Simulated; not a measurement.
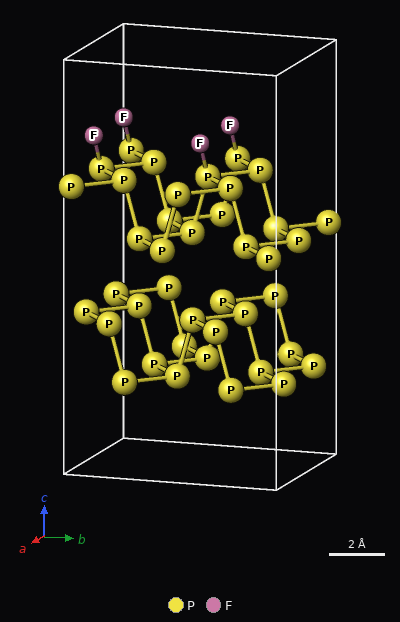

Figure 1. The structure as given in the input (ball-and-stick view of the 2 × 2 repeat of the cell, with the vacuum cut short, seen slightly off an axis). An atom can appear more than once, as a periodic image.

# Run report: P8F, geometry relaxation (part 1 of 2)

The run: geometry relaxation of P8F (slab, 9 atoms in the cell). Method and program: DFT PBE+D3(BJ), scalar-relativistic, plane waves, PAW, no spin polarisation.

The structure derives from an entry of the Crystallography Open Database. The input holds or restrains some coordinates. Forces given for the steps count only the free coordinates. It belongs to a series of runs on one base structure; here: F over the place (1/4, 0/4) of the surface cell, its height relaxed.

Input
```yaml
crystal:
  lattice:
    - [3.3225242949, 0.0, 0.0]
    - [0.0, 4.1668621241, 0.0]
    - [0.0, 0.0, 26.2641153213]
  atoms:
    - { symbol: P, position: [0.5, 0.9280971978, 0.3236354964] }
    - { symbol: P, position: [0.0, 0.5719028022, 0.3236354964] }
    - { symbol: P, position: [0.5, 0.0719028022, 0.4061950995] }
    - { symbol: P, position: [0.0, 0.4280971978, 0.4061950995] }
    - { symbol: P, position: [0.0, 0.9278178114, 0.5173263512] }
    - { symbol: P, position: [0.5, 0.5721821886, 0.5173263512] }
    - { symbol: P, position: [0.0, 0.073235927, 0.5997013589] }
    - { symbol: P, position: [0.5, 0.426764073, 0.5997013589] }
    - { symbol: F, position: [0.25, 0.073235927, 0.6537675242] }
basis:
  ecutwfc: 420
kpoints:
  mp_grid: { grid: [9, 7, 1] }
hamiltonian:
  xc: pbe
  dispersion: d3bj
scf:
  occupations: { method: gaussian, width: 0.1 }
output:
  forces: true
  eigenvalues: true
  write_density: true
  write_potential: true
  elf: true
  volumetric_format: npy
relax:
  adjacent_minimum: "off"
  f_tol: 0.02
  max_steps: 25
  constraints: [{ sites: [0, 1, 2, 3, 4, 5, 6, 7] }, { site: 8, fix: xy }]
efield:
  axis: 3
  dipole_correction: true
  ramp_width: 0.04
```

Launched with:
```bash
dft run input.yaml --threads 1 --pin off --max-ram 3072MiB --backend cpu --events-out ev --progress --plain --runs-dir out
```

The program's output
```
Engine: dft, aarch64-unknown-linux-gnu
Pseudopotentials: kind: paw
Pseudopotential: P, paw, valence charge 5, recommended cutoff 420 eV (normal), P.paw
Pseudopotential: F, paw, valence charge 7, recommended cutoff 420 eV (normal), F.paw
Functional definition: PBE
  parameter kappa = 0.804
  parameter beta = 0.06672455060314922
  exchange = pbe_x(kappa = kappa, mu = beta*pi^2/3)
  correlation = pbe_c(beta = beta)
Crystal: 9 atoms, lattice volume = 363.614 Å³
Basis set: ecut = 420 eV, 7065 PW (Γ), exchange–correlation on 48×60×360 points (8 copies of the dense FFT grid, shifted against one another)
Bands: 33, of which v1, the nominal top of the filled ones, is band 24 counted from 1 (23 counted from 0)
Symmetry: 1 space group operations
Space group: P1 (ITA 1), of the structure as read, at distance tolerance 7.1e-5 Å
k-points: 32 of 63 (time reversal used)
Non-local potential: P, projectors of the file, l = 0: 2, l = 1: 2, l = 2: 2
Non-local potential: F, projectors of the file, l = 0: 2, l = 1: 2, l = 2: 1
PAW form: soft (Blöchl's): semilocal exchange-correlation on the pseudo side does not see the compensation charge
PAW one-centre angular grid: P, 110 points (default); XC on 64 Gauss nodes
PAW one-centre angular grid: F, 110 points (default); XC on 64 Gauss nodes
Initial density: superposition of atomic densities (neutral atoms: chi_scale 0, normalization atom), corrected by the library's trained network
Initial wavefunctions: pseudopotential atomic-orbital guess
Functional: x = pbe(κ = 0.804, μ = 0.2195149727645171), c = pbe(β = 0.06672455060314922)
SCF iter   1: F=—  HF=-6854.563856 eV  |F-HF|=—  |Δ(HF+E_count)|=         —  Δρ=3.46e-3  dr2=1.32e-1  ethr=1.77e-3  p=-0.061 e·Å  D=-3.04e-2 V/Å  ΔV_dip=0.80 eV  dr2_dipole=1.52e-2  V_vac-E_F(+/−)=5.07/4.27 eV  ⟨swp⟩=10.5  Hψ=7333  notcnv=0
efield: sawtooth ramp at fractional position 0.9687 (placed from the atoms, in the widest stretch of the axis that holds none; the zero of the levels goes with the place), width 0.0400; the density the first Hamiltonian is built on has a dipole p = -0.061 e·Å; the dipole correction subtracts the counter field D = -3.04e-2 V/Å, which shifts the + side's vacuum level by +0.80 eV against the − side's; the planar-averaged density in the ramp window peaks in size at 3.0e-6 e/Å³
preconditioner: auto → LDOS  [metal: Δε(μ)=0.056 eV  Ē_g=9.293 eV  σ=0.100 eV  W_gap=0.30  n_scr=44 (ndim 8)  ℏωp=13.1 eV  f_vac=0.556  D(μ)=3.59/eV (n_scr^D=10)  β→1.0]
SCF iter   2: F=—  HF=-6854.567935 eV  |F-HF|=—  |Δ(HF+E_count)|=   4.08e-3  Δρ=2.53e-3  dr2=1.71e-1  ethr=2.81e-4  p=-0.029 e·Å  D=-1.42e-2 V/Å  ΔV_dip=0.37 eV  dr2_dipole=3.84e-2  V_vac-E_F(+/−)=5.31/4.94 eV  ⟨swp⟩=3.2  Hψ=2007  notcnv=0  defer=83
SCF iter   3: F=—  HF=-6854.548523 eV  |F-HF|=—  |Δ(HF+E_count)|=   1.94e-2  Δρ=1.27e-3  dr2=1.80e-2  ethr=2.81e-4  p=-0.054 e·Å  D=-2.70e-2 V/Å  ΔV_dip=0.71 eV  dr2_dipole=3.62e-4  V_vac-E_F(+/−)=5.28/4.57 eV  ⟨swp⟩=2.1  Hψ=1389  notcnv=0  defer=83
SCF iter   4: F=—  HF=-6854.546735 eV  |F-HF|=—  |Δ(HF+E_count)|=   1.79e-3  Δρ=7.53e-4  dr2=4.71e-3  ethr=3.83e-5  p=-0.048 e·Å  D=-2.39e-2 V/Å  ΔV_dip=0.63 eV  dr2_dipole=5.17e-4  V_vac-E_F(+/−)=5.30/4.67 eV  ⟨swp⟩=2.2  Hψ=1247  notcnv=0  defer=83
SCF iter   5: F=—  HF=-6854.546283 eV  |F-HF|=—  |Δ(HF+E_count)|=   4.52e-4  Δρ=4.28e-4  dr2=2.42e-3  ethr=1.00e-5  p=-0.051 e·Å  D=-2.53e-2 V/Å  ΔV_dip=0.66 eV  dr2_dipole=3.33e-4  V_vac-E_F(+/−)=5.31/4.64 eV  ⟨swp⟩=2.0  Hψ=1470  notcnv=0  defer=45
SCF iter   6: F=—  HF=-6854.546092 eV  |F-HF|=—  |Δ(HF+E_count)|=   1.92e-4  Δρ=2.01e-4  dr2=7.23e-4  ethr=5.14e-6  p=-0.050 e·Å  D=-2.48e-2 V/Å  ΔV_dip=0.65 eV  dr2_dipole=1.95e-4  V_vac-E_F(+/−)=5.31/4.65 eV  ⟨swp⟩=2.0  Hψ=1365  notcnv=0  defer=45
SCF iter   7: F=—  HF=-6854.546024 eV  |F-HF|=—  |Δ(HF+E_count)|=   6.78e-5  Δρ=1.02e-4  dr2=1.82e-4  ethr=1.54e-6  p=-0.051 e·Å  D=-2.53e-2 V/Å  ΔV_dip=0.67 eV  dr2_dipole=3.43e-5  V_vac-E_F(+/−)=5.30/4.64 eV  ⟨swp⟩=2.2  Hψ=1432  notcnv=0  defer=45
SCF iter   8: F=—  HF=-6854.546015 eV  |F-HF|=—  |Δ(HF+E_count)|=   9.19e-6  Δρ=4.75e-5  dr2=3.50e-5  ethr=3.87e-7  p=-0.051 e·Å  D=-2.54e-2 V/Å  ΔV_dip=0.67 eV  dr2_dipole=2.13e-6  V_vac-E_F(+/−)=5.31/4.64 eV  ⟨swp⟩=2.5  Hψ=1510  notcnv=0  defer=45
SCF iter   9: F=-6854.546016 eV  HF=-6854.546018 eV  |F-HF|=1.35e-6  |Δ(HF+E_count)|=   2.80e-6  Δρ=2.01e-5  dr2=3.90e-6  ethr=2.13e-8  p=-0.051 e·Å  D=-2.55e-2 V/Å  ΔV_dip=0.67 eV  dr2_dipole=1.09e-10  V_vac-E_F(+/−)=5.31/4.64 eV  ⟨swp⟩=20.0  Hψ=11956  notcnv=0
SCF 1 converged in 9 iterations: F = -6854.546016 eV  dr2 = 3.90e-6
  greatest PAW one-centre occupation: 0.938 electrons in one spin orbital (limit 2), on the F atom at site 8 (counted from 0), in its partial waves of l = 0
relax step   1: F+E_penalty+E_count = -6854.54601620 eV  Δ(F+E_penalty+E_count) = +0.000e0 eV  max|allowed force component| = 3.358e0 eV/Å  Δτ_max = 0.0000 Å  (9 SCF iters, dr2 threshold 1.00e-5 eV, accepted)
Initial density: handed on by an earlier stage of this run
Initial wavefunctions: those handed on with the density
iter 1 solved again at ethr=9.62e-5 eV; its pass at ethr=3.10e-3 eV (dr2=4.52e-2 eV) is discarded
SCF iter   1: F=—  HF=-6854.712979 eV  |F-HF|=—  |Δ(HF+E_count)|=         —  Δρ=2.90e-3  dr2=4.67e-2  ethr=9.62e-5  p=-0.051 e·Å  D=-2.55e-2 V/Å  ΔV_dip=0.67 eV  dr2_dipole=1.24e-2  V_vac-E_F(+/−)=5.37/4.70 eV  ⟨swp⟩=2.0  Hψ=3663  notcnv=0  defer=94
efield: sawtooth ramp at fractional position 0.9687 (handed on by an earlier solve), width 0.0400; the density the first Hamiltonian is built on has a dipole p = -0.051 e·Å; the dipole correction subtracts the counter field D = -2.55e-2 V/Å, which shifts the + side's vacuum level by +0.67 eV against the − side's; the planar-averaged density in the ramp window peaks in size at 9.5e-7 e/Å³
preconditioner: auto → LDOS  [metal: Δε(μ)=0.019 eV  Ē_g=9.255 eV  σ=0.100 eV  W_gap=0.11  n_scr=44 (ndim 8)  ℏωp=13.1 eV  f_vac=0.554  D(μ)=3.87/eV (n_scr^D=10)  β→1.0]
SCF iter   2: F=—  HF=-6854.702878 eV  |F-HF|=—  |Δ(HF+E_count)|=   1.01e-2  Δρ=1.57e-3  dr2=7.93e-3  ethr=9.62e-5  p=-0.073 e·Å  D=-3.63e-2 V/Å  ΔV_dip=0.95 eV  dr2_dipole=1.29e-3  V_vac-E_F(+/−)=5.63/4.67 eV  ⟨swp⟩=2.0  Hψ=1711  notcnv=0  defer=94
SCF iter   3: F=—  HF=-6854.703630 eV  |F-HF|=—  |Δ(HF+E_count)|=   7.52e-4  Δρ=8.65e-4  dr2=4.32e-3  ethr=1.69e-5  p=-0.075 e·Å  D=-3.72e-2 V/Å  ΔV_dip=0.98 eV  dr2_dipole=5.19e-4  V_vac-E_F(+/−)=5.63/4.66 eV  ⟨swp⟩=2.0  Hψ=1753  notcnv=0  defer=94
SCF iter   4: F=—  HF=-6854.703100 eV  |F-HF|=—  |Δ(HF+E_count)|=   5.30e-4  Δρ=4.39e-4  dr2=1.06e-3  ethr=9.19e-6  p=-0.078 e·Å  D=-3.88e-2 V/Å  ΔV_dip=1.02 eV  dr2_dipole=1.26e-4  V_vac-E_F(+/−)=5.68/4.66 eV  ⟨swp⟩=2.0  Hψ=1465  notcnv=0  defer=94
SCF iter   5: F=—  HF=-6854.703424 eV  |F-HF|=—  |Δ(HF+E_count)|=   3.24e-4  Δρ=1.79e-4  dr2=1.72e-4  ethr=2.26e-6  p=-0.080 e·Å  D=-3.97e-2 V/Å  ΔV_dip=1.04 eV  dr2_dipole=7.92e-6  V_vac-E_F(+/−)=5.69/4.65 eV  ⟨swp⟩=2.2  Hψ=1463  notcnv=0  defer=94
SCF iter   6: F=-6854.703498 eV  HF=-6854.703513 eV  |F-HF|=1.54e-5  |Δ(HF+E_count)|=   8.96e-5  Δρ=6.89e-5  dr2=4.34e-5  ethr=2.13e-7  p=-0.080 e·Å  D=-3.99e-2 V/Å  ΔV_dip=1.05 eV  dr2_dipole=6.80e-7  V_vac-E_F(+/−)=5.70/4.65 eV  ⟨swp⟩=20.8  Hψ=13227  notcnv=0
SCF 2 converged in 6 iterations: F = -6854.703498 eV  dr2 = 4.34e-5
  Residual-converged pass: ⟨swp⟩=1.0  Hψ=1184  notcnv=0  max |occ|·‖R‖ = 7.0e-9 eV (tolerance 1.0e-8 eV)  dr2=4.34e-5  dr2_onsite=5.79e-7  max |Δocc| = 1.5e-10
  greatest PAW one-centre occupation: 0.937 electrons in one spin orbital (limit 2), on the F atom at site 8 (counted from 0), in its partial waves of l = 0
relax step   2: F+E_penalty+E_count = -6854.70349785 eV  Δ(F+E_penalty+E_count) = -1.575e-1 eV  max|allowed force component| = 2.315e0 eV/Å  Δτ_max = 0.0558 Å  (6 SCF iters, dr2 threshold 1.00e-4 eV, accepted)
iter 1 solved again at ethr=8.04e-4 eV; its pass at ethr=3.10e-3 eV (dr2=3.78e-1 eV) is discarded
SCF iter   1: F=—  HF=-6854.938964 eV  |F-HF|=—  |Δ(HF+E_count)|=         —  Δρ=6.95e-3  dr2=3.93e-1  ethr=8.04e-4  p=-0.080 e·Å  D=-3.99e-2 V/Å  ΔV_dip=1.05 eV  dr2_dipole=1.42e-1  V_vac-E_F(+/−)=5.84/4.80 eV  ⟨swp⟩=1.7  Hψ=4247  notcnv=0  defer=93
efield: sawtooth ramp at fractional position 0.9687 (handed on by an earlier solve), width 0.0400; the density the first Hamiltonian is built on has a dipole p = -0.080 e·Å; the dipole correction subtracts the counter field D = -3.99e-2 V/Å, which shifts the + side's vacuum level by +1.05 eV against the − side's; the planar-averaged density in the ramp window peaks in size at 6.8e-7 e/Å³
preconditioner: auto → LDOS  [metal: Δε(μ)=0.009 eV  Ē_g=9.133 eV  σ=0.100 eV  W_gap=0.05  n_scr=44 (ndim 8)  ℏωp=13.1 eV  f_vac=0.551  D(μ)=3.62/eV (n_scr^D=10)  β→1.0]
SCF iter   2: F=—  HF=-6854.876950 eV  |F-HF|=—  |Δ(HF+E_count)|=   6.20e-2  Δρ=3.99e-3  dr2=5.18e-2  ethr=8.04e-4  p=-0.137 e·Å  D=-6.83e-2 V/Å  ΔV_dip=1.79 eV  dr2_dipole=1.00e-2  V_vac-E_F(+/−)=6.52/4.73 eV  ⟨swp⟩=2.1  Hψ=1929  notcnv=0  defer=93
SCF iter   3: F=—  HF=-6854.880157 eV  |F-HF|=—  |Δ(HF+E_count)|=   3.21e-3  Δρ=2.20e-3  dr2=2.82e-2  ethr=1.10e-4  p=-0.139 e·Å  D=-6.93e-2 V/Å  ΔV_dip=1.82 eV  dr2_dipole=3.01e-3  V_vac-E_F(+/−)=6.51/4.69 eV  ⟨swp⟩=2.1  Hψ=2080  notcnv=0  defer=90
SCF iter   4: F=—  HF=-6854.876541 eV  |F-HF|=—  |Δ(HF+E_count)|=   3.62e-3  Δρ=1.03e-3  dr2=5.90e-3  ethr=6.00e-5  p=-0.146 e·Å  D=-7.28e-2 V/Å  ΔV_dip=1.91 eV  dr2_dipole=1.16e-3  V_vac-E_F(+/−)=6.60/4.69 eV  ⟨swp⟩=2.0  Hψ=1433  notcnv=0  defer=90
SCF iter   5: F=—  HF=-6854.878207 eV  |F-HF|=—  |Δ(HF+E_count)|=   1.67e-3  Δρ=3.71e-4  dr2=7.68e-4  ethr=1.26e-5  p=-0.151 e·Å  D=-7.51e-2 V/Å  ΔV_dip=1.97 eV  dr2_dipole=4.18e-5  V_vac-E_F(+/−)=6.65/4.67 eV  ⟨swp⟩=2.1  Hψ=1425  notcnv=0  defer=90
SCF iter   6: F=—  HF=-6854.878426 eV  |F-HF|=—  |Δ(HF+E_count)|=   2.18e-4  Δρ=1.27e-4  dr2=1.06e-4  ethr=1.63e-6  p=-0.152 e·Å  D=-7.55e-2 V/Å  ΔV_dip=1.98 eV  dr2_dipole=5.34e-7  V_vac-E_F(+/−)=6.66/4.68 eV  ⟨swp⟩=2.2  Hψ=1642  notcnv=0  defer=90
SCF iter   7: F=-6854.878455 eV  HF=-6854.878461 eV  |F-HF|=5.67e-6  |Δ(HF+E_count)|=   3.52e-5  Δρ=5.06e-5  dr2=1.48e-5  ethr=2.13e-7  p=-0.152 e·Å  D=-7.54e-2 V/Å  ΔV_dip=1.98 eV  dr2_dipole=5.93e-8  V_vac-E_F(+/−)=6.66/4.67 eV  ⟨swp⟩=21.5  Hψ=12701  notcnv=0
SCF 3 converged in 7 iterations: F = -6854.878455 eV  dr2 = 1.48e-5
  greatest PAW one-centre occupation: 0.936 electrons in one spin orbital (limit 2), on the F atom at site 8 (counted from 0), in its partial waves of l = 0
relax step   3: F+E_penalty+E_count = -6854.87845539 eV  Δ(F+E_penalty+E_count) = -1.750e-1 eV  max|allowed force component| = 4.077e-1 eV/Å  Δτ_max = 0.1347 Å  (7 SCF iters, dr2 threshold 1.00e-4 eV, accepted)
SCF iter   1: F=—  HF=-6854.891333 eV  |F-HF|=—  |Δ(HF+E_count)|=         —  Δρ=2.31e-3  dr2=3.40e-2  ethr=8.91e-4  p=-0.152 e·Å  D=-7.54e-2 V/Å  ΔV_dip=1.98 eV  dr2_dipole=1.15e-2  V_vac-E_F(+/−)=6.70/4.72 eV  ⟨swp⟩=2.4  Hψ=2263  notcnv=0  defer=85
efield: sawtooth ramp at fractional position 0.9687 (handed on by an earlier solve), width 0.0400; the density the first Hamiltonian is built on has a dipole p = -0.152 e·Å; the dipole correction subtracts the counter field D = -7.54e-2 V/Å, which shifts the + side's vacuum level by +1.98 eV against the − side's; the planar-averaged density in the ramp window peaks in size at 8.6e-7 e/Å³
preconditioner: auto → LDOS  [metal: Δε(μ)=0.023 eV  Ē_g=9.027 eV  σ=0.100 eV  W_gap=0.13  n_scr=44 (ndim 8)  ℏωp=13.1 eV  f_vac=0.550  D(μ)=3.16/eV (n_scr^D=10)  β→1.0]
SCF iter   2: F=—  HF=-6854.884424 eV  |F-HF|=—  |Δ(HF+E_count)|=   6.91e-3  Δρ=1.26e-3  dr2=5.03e-3  ethr=7.24e-5  p=-0.170 e·Å  D=-8.48e-2 V/Å  ΔV_dip=2.23 eV  dr2_dipole=7.94e-4  V_vac-E_F(+/−)=6.92/4.70 eV  ⟨swp⟩=2.0  Hψ=2004  notcnv=0  defer=85
SCF iter   3: F=—  HF=-6854.885429 eV  |F-HF|=—  |Δ(HF+E_count)|=   1.01e-3  Δρ=6.32e-4  dr2=2.64e-3  ethr=1.07e-5  p=-0.171 e·Å  D=-8.50e-2 V/Å  ΔV_dip=2.23 eV  dr2_dipole=2.74e-4  V_vac-E_F(+/−)=6.91/4.68 eV  ⟨swp⟩=2.0  Hψ=1706  notcnv=0  defer=85
SCF iter   4: F=—  HF=-6854.885287 eV  |F-HF|=—  |Δ(HF+E_count)|=   1.42e-4  Δρ=3.39e-4  dr2=6.17e-4  ethr=5.61e-6  p=-0.173 e·Å  D=-8.61e-2 V/Å  ΔV_dip=2.26 eV  dr2_dipole=8.08e-5  V_vac-E_F(+/−)=6.95/4.69 eV  ⟨swp⟩=2.0  Hψ=1412  notcnv=0  defer=85
SCF iter   5: F=—  HF=-6854.885569 eV  |F-HF|=—  |Δ(HF+E_count)|=   2.82e-4  Δρ=1.39e-4  dr2=1.08e-4  ethr=1.31e-6  p=-0.175 e·Å  D=-8.69e-2 V/Å  ΔV_dip=2.28 eV  dr2_dipole=1.30e-6  V_vac-E_F(+/−)=6.96/4.68 eV  ⟨swp⟩=2.1  Hψ=1508  notcnv=0  defer=85
SCF iter   6: F=—  HF=-6854.885645 eV  |F-HF|=—  |Δ(HF+E_count)|=   7.55e-5  Δρ=4.72e-5  dr2=1.47e-5  ethr=2.31e-7  p=-0.175 e·Å  D=-8.69e-2 V/Å  ΔV_dip=2.28 eV  dr2_dipole=1.33e-7  V_vac-E_F(+/−)=6.96/4.68 eV  ⟨swp⟩=2.2  Hψ=1609  notcnv=0  defer=85
SCF iter   7: F=-6854.885654 eV  HF=-6854.885655 eV  |F-HF|=1.12e-6  |Δ(HF+E_count)|=   1.07e-5  Δρ=1.89e-5  dr2=2.37e-6  ethr=2.21e-8  p=-0.175 e·Å  D=-8.69e-2 V/Å  ΔV_dip=2.28 eV  dr2_dipole=2.13e-7  V_vac-E_F(+/−)=6.96/4.68 eV  ⟨swp⟩=20.8  Hψ=12621  notcnv=0
SCF 4 converged in 7 iterations: F = -6854.885654 eV  dr2 = 2.37e-6
  Residual-converged pass: ⟨swp⟩=1.1  Hψ=1187  notcnv=0  max |occ|·‖R‖ = 7.1e-9 eV (tolerance 1.0e-8 eV)  dr2=2.37e-6  dr2_onsite=3.05e-8  max |Δocc| = 2.6e-10
relax step   4: F+E_penalty+E_count = -6854.88565412 eV  Δ(F+E_penalty+E_count) = -7.199e-3 eV  max|allowed force component| = 7.023e-2 eV/Å  Δτ_max = 0.0440 Å  (7 SCF iters, dr2 threshold 1.04e-5 eV, accepted)
SCF iter   1: F=—  HF=-6854.886016 eV  |F-HF|=—  |Δ(HF+E_count)|=         —  Δρ=3.58e-4  dr2=7.36e-4  ethr=1.79e-5  p=-0.175 e·Å  D=-8.69e-2 V/Å  ΔV_dip=2.28 eV  dr2_dipole=2.46e-4  V_vac-E_F(+/−)=6.96/4.67 eV  ⟨swp⟩=2.1  Hψ=2008  notcnv=0
efield: sawtooth ramp at fractional position 0.9687 (handed on by an earlier solve), width 0.0400; the density the first Hamiltonian is built on has a dipole p = -0.175 e·Å; the dipole correction subtracts the counter field D = -8.69e-2 V/Å, which shifts the + side's vacuum level by +2.28 eV against the − side's; the planar-averaged density in the ramp window peaks in size at 7.9e-7 e/Å³
preconditioner: auto → LDOS  [metal: Δε(μ)=0.031 eV  Ē_g=9.010 eV  σ=0.100 eV  W_gap=0.17  n_scr=44 (ndim 8)  ℏωp=13.1 eV  f_vac=0.550  D(μ)=3.05/eV (n_scr^D=10)  β→1.0]
SCF iter   2: F=—  HF=-6854.885795 eV  |F-HF|=—  |Δ(HF+E_count)|=   2.21e-4  Δρ=1.89e-4  dr2=1.20e-4  ethr=1.57e-6  p=-0.171 e·Å  D=-8.53e-2 V/Å  ΔV_dip=2.24 eV  dr2_dipole=1.07e-5  V_vac-E_F(+/−)=6.92/4.68 eV  ⟨swp⟩=2.0  Hψ=2041  notcnv=0
SCF iter   3: F=—  HF=-6854.885848 eV  |F-HF|=—  |Δ(HF+E_count)|=   5.32e-5  Δρ=9.08e-5  dr2=6.11e-5  ethr=2.55e-7  p=-0.172 e·Å  D=-8.55e-2 V/Å  ΔV_dip=2.24 eV  dr2_dipole=1.29e-5  V_vac-E_F(+/−)=6.92/4.68 eV  ⟨swp⟩=2.0  Hψ=1719  notcnv=0
SCF iter   4: F=—  HF=-6854.885869 eV  |F-HF|=—  |Δ(HF+E_count)|=   2.08e-5  Δρ=5.56e-5  dr2=2.99e-5  ethr=1.30e-7  p=-0.171 e·Å  D=-8.51e-2 V/Å  ΔV_dip=2.23 eV  dr2_dipole=2.85e-9  V_vac-E_F(+/−)=6.92/4.68 eV  ⟨swp⟩=2.0  Hψ=1423  notcnv=0
SCF iter   5: F=—  HF=-6854.885883 eV  |F-HF|=—  |Δ(HF+E_count)|=   1.45e-5  Δρ=3.05e-5  dr2=4.39e-6  ethr=6.36e-8  p=-0.171 e·Å  D=-8.51e-2 V/Å  ΔV_dip=2.24 eV  dr2_dipole=6.97e-7  V_vac-E_F(+/−)=6.92/4.68 eV  ⟨swp⟩=2.3  Hψ=1336  notcnv=0
SCF iter   6: F=—  HF=-6854.885895 eV  |F-HF|=—  |Δ(HF+E_count)|=   1.17e-5  Δρ=1.07e-5  dr2=7.52e-7  ethr=9.34e-9  p=-0.171 e·Å  D=-8.51e-2 V/Å  ΔV_dip=2.23 eV  dr2_dipole=3.91e-8  V_vac-E_F(+/−)=6.92/4.68 eV  ⟨swp⟩=2.6  Hψ=1586  notcnv=0
SCF iter   7: F=-6854.885897 eV  HF=-6854.885897 eV  |F-HF|=5.93e-8  |Δ(HF+E_count)|=   2.14e-6  Δρ=3.98e-6  dr2=8.40e-8  ethr=2.13e-10  p=-0.171 e·Å  D=-8.51e-2 V/Å  ΔV_dip=2.23 eV  dr2_dipole=1.50e-10  V_vac-E_F(+/−)=6.92/4.68 eV  ⟨swp⟩=15.5  Hψ=10013  notcnv=0
SCF 5 converged in 7 iterations: F = -6854.885897 eV  dr2 = 8.40e-8
relax step   5: F+E_penalty+E_count = -6854.88589729 eV  Δ(F+E_penalty+E_count) = -2.432e-4 eV  max|allowed force component| = 5.907e-4 eV/Å  Δτ_max = 0.0069 Å  (7 SCF iters, accepted)
```

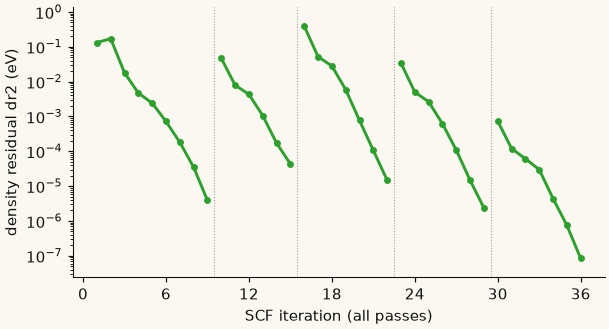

Figure 2. Convergence of the self-consistent field: density residual dr2 against the SCF iteration. The dotted lines part the SCF passes of the relaxation: geometry steps, rejected trials and re-solves on a re-selected basis. The 5 passes take 6 to 9 iterations each, 36 in all.

The PBE+D3(BJ) relaxation behind this (9 atoms in its input) took 7.9 min (wall time) on one thread (processor not recorded). The program was a development build.
